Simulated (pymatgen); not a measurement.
# X-ray and neutron powder patterns of CsPbI₂Br

CsPbI₂Br in the tetragonal space group P4/mmm, with a = 6.375 Å and c = 5.962 Å (computed by DFT). Both patterns were computed from this one structure by kinematic theory, for X-rays of 0.7293 Å and neutrons of 1 Å (nuclear scattering alone). The axis d doesn’t depend on the wavelength, so lines of the same planes stand at the same place.

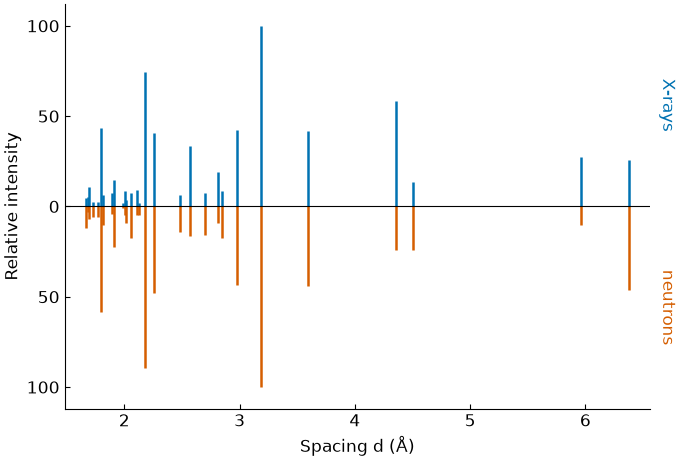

(200), at d = 3.188 Å, is the strongest line with both in the range shown. (101) goes from 58 % with X-rays to 24 % with neutrons. X-rays scatter from electrons, so Pb with 82 of them outweighs Br with 35, and the atoms' scattering falls off towards small d. Neutrons scatter from nuclei, without such a fall-off, and with scattering lengths that have nothing to do with the number of electrons: 9.4 fm for Pb, 5.4 fm for Cs, 5.3 fm for I and 6.8 fm for Br. The X-ray pattern was computed with the atoms at rest, the neutron pattern with B factors of 0.8 to 1.4 Å². Both patterns are scaled to their strongest line in the range shown; lines under about 1 % are missing. The structure is taken as given: this run doesn't tell whether it is the form that the compound takes at room conditions.

Wall times of the underlying runs (pymatgen, CsPbI2Br), all on 1 thread of Arm Neoverse V1, shared host:

| run | wall time |
| --- | --- |
| X-ray powder pattern | 1.6 s |
| neutron powder pattern | 1.4 s |
